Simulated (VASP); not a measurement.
# BaY: pressure against volume, fitted and tested on a withheld row

System: BaY, 1 Ba and 1 Y in the cell, space group Pm-3m. From the study “A VASP study of BaY (revPBE): structure first, properties next”.

Method: revPBE; plane waves and PAW (Ba_sv, Y_sv); invented cell (VASP 6.6.1). Settings shared by all rows: PAW datasets (Ba_sv, Y_sv), PAW release PBE 64, 5×5×5 k-mesh, ENCUT 400 eV, ISMEAR 1, SIGMA 0.2 eV. The k-sampling is coarse for a metal, so the Fermi level, pressures and the shape of the cell carry errors. With an odd electron count and no spin the cell is a metal by construction. All values are for a static lattice at zero temperature.

Each row is one run; the cell is scaled evenly and the fractional positions agree within 0.0002.

Results; the value marked ? is withheld:

| volume (Å³/atom) | pressure (GPa) |
| --- | --- |
| 42.512 | 1.239 |
| 43.416 | ? |
| 44.321 | 0.386 |
| 45.225 | 0.010 |
| 46.13 | -0.338 |
| 47.034 | -0.652 |
| 47.939 | -0.943 |

What pressure should the row at volume = 43.416 Å³/atom hold? Fit a suitable law to the other rows.

**Law.** The bulk modulus is B = −dP/d ln V, and it changes with volume, so the pressure is fitted as a parabola in u = ln(V/45.225). In symbols, P = c0 + c1 u + c2 u², with pressure in GPa.

**Fit.** Least squares on 6 rows gives c0 = 0.0094858, c1 = -18.0529 and c2 = 29.4498.

| volume (Å³/atom) | u | computed | fit | computed − fit |
| --- | --- | --- | --- | --- |
| 42.512 | -0.061864 | 1.239 | 1.2390 | 0.0000 |
| 44.321 | -0.020191 | 0.386 | 0.3860 | 0.0000 |
| 45.225 | 0 | 0.010 | 0.0095 | 0.0005 |
| 46.13 | 0.019813 | -0.338 | -0.3366 | -0.0014 |
| 47.034 | 0.039221 | -0.652 | -0.6533 | 0.0013 |
| 47.939 | 0.058279 | -0.943 | -0.9426 | -0.0004 |

At V = 45.225, where u = 0, the slope gives B = −dP/d ln V = 18.1 GPa. The fit crosses zero pressure at u = 5.3e-4, V = 45.25 Å³/atom.

**Prediction.** At volume = 43.416 Å³/atom, u = -0.040822, so the law predicts 0.7955 GPa. The computed value is 0.791 GPa, 0.0045 below the prediction (0.6 % of it). The row lies between fitted rows, so this is an interpolation. The miss is 5.6 times the rms residual of the fit, 0.0008.

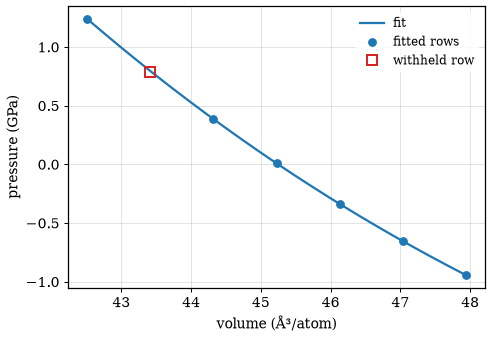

The rows, the fitted law and the withheld row.

Wall times in the study that this comes from, which may hold more runs than are used here (VASP, SCF, revPBE, BaY, 2 atoms, k-mesh 5×5×5, cutoff 400 eV): 5 runs, 5.8 to 6.4 s each, on 1 MPI rank of AMD EPYC 9R14 (Zen 4), shared host.

[Hosts, paths, dates, database ids (printed as entryN), source tags and the programs' standing remarks are cut or masked in the printed files.]

[A measured line is paired with the nearest computed mode of its activity, which favours agreement.]

[In band tables of VASP the shares of atoms and orbitals are scaled to a sum of 1 inside the atoms' spheres.]
